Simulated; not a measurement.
# How the lattice of Al₂Pt takes up heat

Al₂Pt in the cubic space group Fm3̄m; a = 5.896 Å. The phonons behind the curve were computed with PBEsol by density-functional perturbation theory on 4 × 4 × 4 wavevectors (a plane-wave cutoff of 420 eV and 12 × 12 × 12 k-points), at the computed lattice constants.

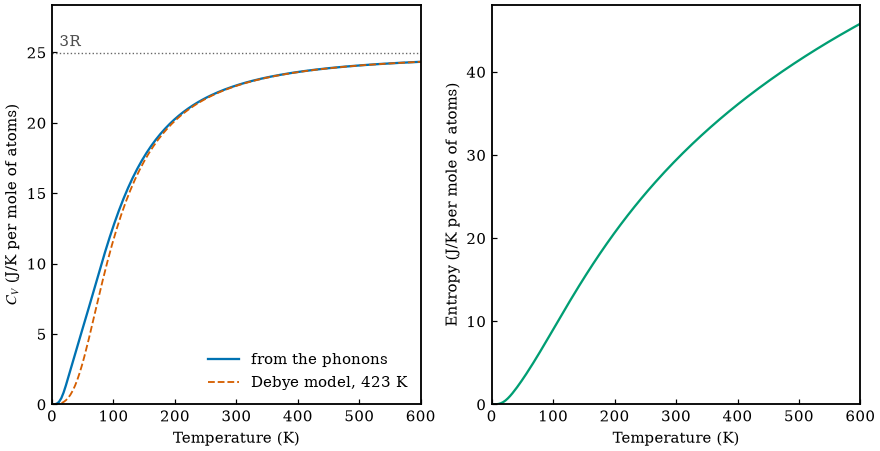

At 300 K the heat capacity is 22.7 J/K per mole of atoms, 91 % of the classical 3R = 24.9. It passes half of the classical value at 98 K. The highest phonon frequency is 329 cm⁻¹, which corresponds to 474 K: far below that temperature the stiffest modes are hardly excited. The dashed line is a Debye model with 423 K, taken from the second moment of the spectrum. It departs most near 45 K, where it is 2.5 J/K lower than the sum over the computed modes. The vibrational entropy at 300 K is 29.4 J/K per mole of atoms. The calculation is harmonic and at constant volume, so a measured heat capacity at constant pressure lies somewhat higher at high temperature.

Measured cost: 4.6 min on 4 threads of Arm Neoverse V2, shared host (DFPT phonons, PBEsol, Al2Pt, 3 atoms, k-mesh 12×12×12, cutoff 420 eV, q-mesh 4×4×4).
